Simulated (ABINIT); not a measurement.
Phonon calculation, with input and output: LaP (part 1 of 2)

LaP (2 atoms in the cell), computed with Kohn-Sham DFT of a periodic cell, PBEsol, PseudoDojo NC SR PBEsol v0.4.1 standard, no spin polarisation (ABINIT 10.8.3).

The structure derives from an entry of the Crystallography Open Database.

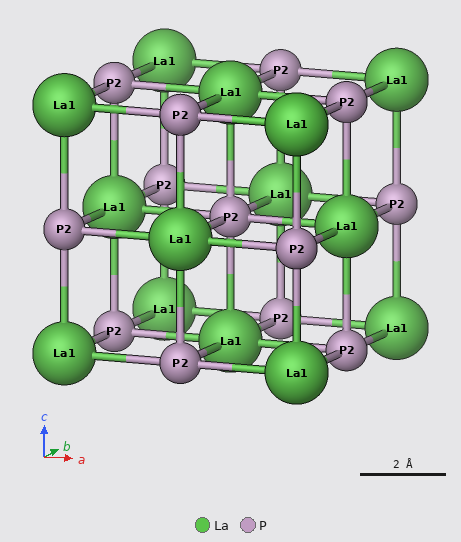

Figure 1. The structure (ball-and-stick view of the cell 4 times as large as that of the calculation, set on its symmetry axes, seen slightly off an axis; atoms are numbered from 1 in the order of the input). Near neighbours in the crystal (not all of them lie inside the picture): La has 6 P at 2.99 Å; P has 6 La at 2.99 Å.

Input file:
```
# Datasets
ndtset 2

# Pseudopotentials
pp_dirpath "./"
pseudos "La.upf, P.upf"

# Structure
acell 4.2273527698 4.2273527698 4.2273527698 Angstrom
rprim
     0.0000000000     0.7071067812     0.7071067812
     0.7071067812     0.0000000000     0.7071067812
     0.7071067812     0.7071067812     0.0000000000
ntypat 2
znucl 57 15
natom 2
typat 1 2
chkprim 0
chksymtnons 0
tolsym 1.0e-6
xred
            0.0            0.0            0.0
            1/2            1/2            1/2

# Plane-wave basis
ecut 1496.626244 eV
ecutsm 0.5

# k points
ngkpt 4 4 4
nshiftk 4
shiftk
     0.5000000000     0.5000000000     0.5000000000
     0.5000000000     0.0000000000     0.0000000000
     0.0000000000     0.5000000000     0.0000000000
     0.0000000000     0.0000000000     0.5000000000

# Exchange and correlation
ixc -116133

# Bands and occupations
nband 19
occopt 3
tsmear 0.00183747

# SCF cycle
nstep 80

# Output
prteig 0
prtebands 0
prtwf 0
prtden 0
prtpot 0

# Dataset 1: ground state
kptopt1 1
tolvrs1 1.0e-15
prtwf1 1
tolwfr1 1.0e-14
nbdbuf1 4
nline1 6

# Dataset 2: response at q = 0 to atomic displacements
rfphon2 1
rfatpol2 1 2
rfdir2 1 1 1
getwfk2 1
kptopt2 2
nqpt2 1
qpt2 0.0 0.0 0.0
tolvrs2 1.0e-8
```

File mrgddb.in:
```
merged_DDB
LaP
2
runo_DS1_DDB
runo_DS2_DDB
```

File anaddb.abi:
```
ddb_filepath "merged_DDB"
output_file "anaddb.abo"
outdata_prefix "ana"
asr 1
chneut 0
dipdip 0
dieflag 0
enunit 0
eivec 1
nph1l 1
qph1l 0.0 0.0 0.0 1.0
```

Command:
```bash
mpirun --bind-to none -np 4 abinit run.abi > log 2>&1
mrgddb < mrgddb.in > mrgddb.log 2>&1
anaddb anaddb.abi > anaddb.log 2>&1
```

The program's output:
```
.Version 10.8.3 of ABINIT
 DATASET    1 : space group Fm -3 m (#225); Bravais cF (face-center cubic)
================================================================================
 Values of the parameters that define the memory need for DATASET  1.
     intxc =       0    ionmov =       0      iscf =       7    lmnmax =       8
     lnmax =       8     mgfft =      54  mpssoang =       4    mqgrid =    3001
     natom =       2  nloc_mem =       1    nspden =       1   nspinor =       1
    nsppol =       1      nsym =      48    n1xccc =    2501    ntypat =       2
    occopt =       3   xclevel =       2
       mpw =        7041          nfft =      157464          nkpt =          10
================================================================================
================================================================================

 DATASET    2 : space group Fm -3 m (#225); Bravais cF (face-center cubic)
================================================================================
 Values of the parameters that define the memory need for DATASET  2 (RF).
     intxc =       0      iscf =       7    lmnmax =       8     lnmax =       8
     mgfft =      54  mpssoang =       4    mqgrid =    3001     natom =       2
  nloc_mem =       1    nspden =       1   nspinor =       1    nsppol =       1
      nsym =      48    n1xccc =    2501    ntypat =       2    occopt =       3
   xclevel =       2
      nfft =      157464          nkpt =         128
================================================================================
================================================================================

--------------------------------------------------------------------------------
------------- Echo of variables that govern the present computation ------------
--------------------------------------------------------------------------------
 -outvars: echo values of preprocessed input variables --------
            acell      7.9885389725E+00  7.9885389725E+00  7.9885389725E+00 Bohr
              amu      1.38905500E+02  3.09737620E+01
          chkprim           0
      chksymtnons           0
             ecut      5.50000000E+01 Hartree
           ecutsm      5.00000000E-01 Hartree
           getwfk1          0
           getwfk2          1
              ixc     -116133
           jdtset        1    2
                       outvar_i_n : Printing only first  50 k-points.
           kptopt1          1
           kptopt2          2
         kptrlatt        4   -4    4     -4    4    4     -4   -4    4
          kptrlen      4.51900006E+01
            natom           2
            nband1         19
            nband2         19
           nbdbuf1          4
           nbdbuf2          2
           ndtset           2
            ngfft          54      54      54
             nkpt1         10
             nkpt2        128
            nline1          6
            nline2          4
             nqpt1          0
             nqpt2          1
            nstep          80
             nsym          48
           ntypat           2
                       prtocc : prtvol=0, do not print more k-points.
           occopt           3
        optdriver1          0
        optdriver2          1
           prtden           0
        prtebands           0
           prteig           0
            prtwf1          1
            prtwf2          0
           rfphon1          0
           rfphon2          1
            rprim      0.0000000000E+00  7.0710678120E-01  7.0710678120E-01
                       7.0710678120E-01  0.0000000000E+00  7.0710678120E-01
                       7.0710678120E-01  7.0710678120E-01  0.0000000000E+00
           shiftk      5.00000000E-01  5.00000000E-01  5.00000000E-01
          spgroup         225
           tolsym      1.00000000E-06
           tolvrs1     1.00000000E-15
           tolvrs2     1.00000000E-08
           tolwfr1     1.00000000E-14
           tolwfr2     0.00000000E+00
           tsmear      1.83747000E-03 Hartree
            typat      1  2
                       outvars : Printing only first  50 k-points.
           xangst      0.0000000000E+00  0.0000000000E+00  0.0000000000E+00
                       2.9891898101E+00  2.9891898101E+00  2.9891898101E+00
            xcart      0.0000000000E+00  0.0000000000E+00  0.0000000000E+00
                       5.6487500793E+00  5.6487500793E+00  5.6487500793E+00
             xred      0.0000000000E+00  0.0000000000E+00  0.0000000000E+00
                       5.0000000000E-01  5.0000000000E-01  5.0000000000E-01
            znucl       57.00000   15.00000

================================================================================

 chkinp: Checking input parameters for consistency, jdtset=   1.

 chkinp: Checking input parameters for consistency, jdtset=   2.

================================================================================
== DATASET  1 ==================================================================

--- !DatasetInfo
iteration_state: {dtset: 1, }
dimensions: {natom: 2, nkpt: 10, mband: 19, nsppol: 1, nspinor: 1, nspden: 1, mpw: 7041, }
cutoff_energies: {ecut:  55.0, pawecutdg:  -1.0, }
electrons: {nelect:   1.60000000E+01, charge:   0.00000000E+00, occopt:   3.00000000E+00, tsmear:   1.83747000E-03, }
meta: {optdriver: 0, ionmov: 0, optcell: 0, iscf: 7, paral_kgb: 0, }
...

 Real(R)+Recip(G) space primitive vectors, cartesian coordinates (Bohr,Bohr^-1):
 R(1)=  0.0000000  5.6487501  5.6487501  G(1)= -0.0885152  0.0885152  0.0885152
 R(2)=  5.6487501  0.0000000  5.6487501  G(2)=  0.0885152 -0.0885152  0.0885152
 R(3)=  5.6487501  5.6487501  0.0000000  G(3)=  0.0885152  0.0885152 -0.0885152
 Unit cell volume ucvol=  3.6048490E+02 bohr^3
 Angles (23,13,12)=  6.00000000E+01  6.00000000E+01  6.00000000E+01 degrees

 getcut: wavevector=  0.0000  0.0000  0.0000  ngfft=  54  54  54
         ecut(hartree)=     55.000   => boxcut(ratio)=   2.02548

--- Pseudopotential description ------------------------------------------------
- pspini: atom type   1  psp file is ./La.upf
  57.00000  11.00000  180301                  znucl, zion, pspdat
12 -116133 3 -1 1812                          pspcod,pspxc,lmax,lloc,mmax
     nproj     2     2     2     2

- pspini: atom type   2  psp file is ./P.upf
  15.00000   5.00000  180301                  znucl, zion, pspdat
12 -116133 2 -1 1298                          pspcod,pspxc,lmax,lloc,mmax
     nproj     2     2     2     0

   5.82360466E+02                                ecore*ucvol(ha*bohr**3)
--------------------------------------------------------------------------------

================================================================================

--- !BeginCycle
iteration_state: {dtset: 1, }
solver: {iscf: 7, nstep: 80, nline: 6, wfoptalg: 0, }
tolerances: {tolwfr: 1.00E-14, tolvrs: 1.00E-15, }
...

     iter   Etot(hartree)      deltaE(h)  residm     vres2
 ETOT  1  -42.091071271442    -4.209E+01 9.893E-02 3.010E+02
 ETOT  2  -42.139263892442    -4.819E-02 6.739E-03 1.385E+02
 ETOT  3  -42.148294369269    -9.030E-03 1.198E-03 1.145E+00
 ETOT  4  -42.148479354636    -1.850E-04 2.098E-03 1.891E-01
 ETOT  5  -42.148492767330    -1.341E-05 2.464E-04 2.339E-03
 ETOT  6  -42.148492931564    -1.642E-07 2.470E-04 1.247E-04
 ETOT  7  -42.148492940106    -8.542E-09 8.617E-05 8.812E-08
 ETOT  8  -42.148492940119    -1.249E-11 5.001E-05 8.859E-10
 ETOT  9  -42.148492940119    -1.421E-14 6.279E-05 9.319E-11
 ETOT 10  -42.148492940119    -3.908E-13 3.441E-05 2.180E-12
 ETOT 11  -42.148492940120    -1.066E-12 2.516E-05 3.420E-13
 ETOT 12  -42.148492940120     3.482E-13 1.044E-05 2.558E-14
 ETOT 13  -42.148492940121    -1.059E-12 6.867E-06 1.723E-15
 ETOT 14  -42.148492940119     2.395E-12 2.624E-06 2.013E-17
 ETOT 15  -42.148492940120    -1.002E-12 1.713E-06 7.461E-17
 ETOT 16  -42.148492940119     1.023E-12 6.333E-07 2.396E-16
 ETOT 17  -42.148492940118     2.629E-13 4.171E-07 2.404E-16
 ETOT 18  -42.148492940120    -1.158E-12 1.516E-07 1.776E-16
 ETOT 19  -42.148492940119     7.319E-13 1.009E-07 2.131E-16
 ETOT 20  -42.148492940120    -9.734E-13 3.627E-08 3.584E-16
 ETOT 21  -42.148492940120    -8.527E-14 2.439E-08 2.901E-16
 ETOT 22  -42.148492940119     5.187E-13 8.694E-09 1.174E-16
 ETOT 23  -42.148492940118     1.158E-12 5.900E-09 2.237E-17
 ETOT 24  -42.148492940119    -4.832E-13 2.089E-09 1.088E-19
 ETOT 25  -42.148492940119    -3.197E-13 1.429E-09 4.999E-19
 ETOT 26  -42.148492940119    -1.208E-13 5.031E-10 3.937E-19
 ETOT 27  -42.148492940118     8.740E-13 3.466E-10 3.964E-19
 ETOT 28  -42.148492940119    -8.242E-13 1.214E-10 6.447E-19
 ETOT 29  -42.148492940119     2.274E-13 8.413E-11 4.387E-19
 ETOT 30  -42.148492940119    -2.416E-13 2.935E-11 2.448E-21
 ETOT 31  -42.148492940119     2.416E-13 2.044E-11 7.263E-21
 ETOT 32  -42.148492940119     2.842E-14 7.103E-12 1.658E-20
 ETOT 33  -42.148492940119    -1.705E-13 4.968E-12 2.055E-20
 ETOT 34  -42.148492940119    -9.948E-14 1.721E-12 4.887E-20
 ETOT 35  -42.148492940119     5.258E-13 1.208E-12 3.159E-23
 ETOT 36  -42.148492940119    -2.487E-13 4.173E-13 5.911E-21
 ETOT 37  -42.148492940119    -1.137E-13 2.939E-13 7.504E-21
 ETOT 38  -42.148492940119     7.816E-14 1.013E-13 1.088E-20
 ETOT 39  -42.148492940119     6.395E-14 7.152E-14 3.602E-22
 ETOT 40  -42.148492940119    -1.421E-14 2.460E-14 5.868E-22
 ETOT 41  -42.148492940119    -2.842E-14 1.741E-14 3.001E-22
 ETOT 42  -42.148492940119     7.816E-14 9.982E-15 6.932E-22

 At SCF step   42  max residual=  9.98E-15 < tolwfr=  1.00E-14 AND vres2   =  6.93E-22 < tolvrs=  1.00E-15 =>converged.

 Cartesian components of stress tensor (hartree/bohr^3)
  sigma(1 1)= -8.47275059E-07  sigma(3 2)=  0.00000000E+00
  sigma(2 2)= -8.47275059E-07  sigma(3 1)=  0.00000000E+00
  sigma(3 3)= -8.47275059E-07  sigma(2 1)=  0.00000000E+00

--- !ResultsGS
iteration_state: {dtset: 1, }
comment   : Summary of ground state results
lattice_vectors:
- [  0.0000000,   5.6487501,   5.6487501, ]
- [  5.6487501,   0.0000000,   5.6487501, ]
- [  5.6487501,   5.6487501,   0.0000000, ]
lattice_lengths: [   7.98854,    7.98854,    7.98854, ]
lattice_angles: [ 60.000,  60.000,  60.000, ] # degrees, (23, 13, 12)
lattice_volume:   3.6048490E+02
convergence: {deltae:  7.816E-14, res2:  6.932E-22, residm:  9.982E-15, diffor: null, }
etotal    :  -4.21484929E+01
entropy   :   0.00000000E+00
fermie    :   2.42350491E-01
cartesian_stress_tensor: # hartree/bohr^3
- [ -8.47275059E-07,   0.00000000E+00,   0.00000000E+00, ]
- [  0.00000000E+00,  -8.47275059E-07,   0.00000000E+00, ]
- [  0.00000000E+00,   0.00000000E+00,  -8.47275059E-07, ]
pressure_GPa:   2.4928E-02
xred      :
- [  0.0000E+00,   0.0000E+00,   0.0000E+00, La]
- [  5.0000E-01,   5.0000E-01,   5.0000E-01,  P]
cartesian_forces: # hartree/bohr
- [ -0.00000000E+00,  -0.00000000E+00,  -0.00000000E+00, ]
- [ -0.00000000E+00,  -0.00000000E+00,  -0.00000000E+00, ]
force_length_stats: {min:   0.00000000E+00, max:   0.00000000E+00, mean:   0.00000000E+00, }
...

 Integrated electronic density in atomic spheres:
 ------------------------------------------------
 Atom  Sphere_radius  Integrated_density
    1        2.00000          6.04944563
    2        2.00000          2.76265121
================================================================================

 ----iterations are completed or convergence reached----

 Mean square residual over all n,k,spin=   51.904E-16; max=  99.816E-16
 reduced coordinates (array xred) for    2 atoms
       0.000000000000      0.000000000000      0.000000000000
       0.500000000000      0.500000000000      0.500000000000
 rms dE/dt=  0.0000E+00; max dE/dt=  0.0000E+00; dE/dt below (all hartree)
    1       0.000000000000      0.000000000000      0.000000000000
    2       0.000000000000      0.000000000000      0.000000000000

 cartesian coordinates (angstrom) at end:
    1      0.00000000000000     0.00000000000000     0.00000000000000
    2      2.98918981005018     2.98918981005018     2.98918981005018

 cartesian forces (hartree/bohr) at end:
    1     -0.00000000000000    -0.00000000000000    -0.00000000000000
    2     -0.00000000000000    -0.00000000000000    -0.00000000000000
 frms,max,avg= 0.0000000E+00 0.0000000E+00   0.000E+00  0.000E+00  0.000E+00 h/b
```

The PBEsol phonon run behind this needed 3.1 min on 4 MPI ranks of Intel Xeon Platinum 8259CL (Skylake/Cascade Lake). The host was shared, so the time is rough.
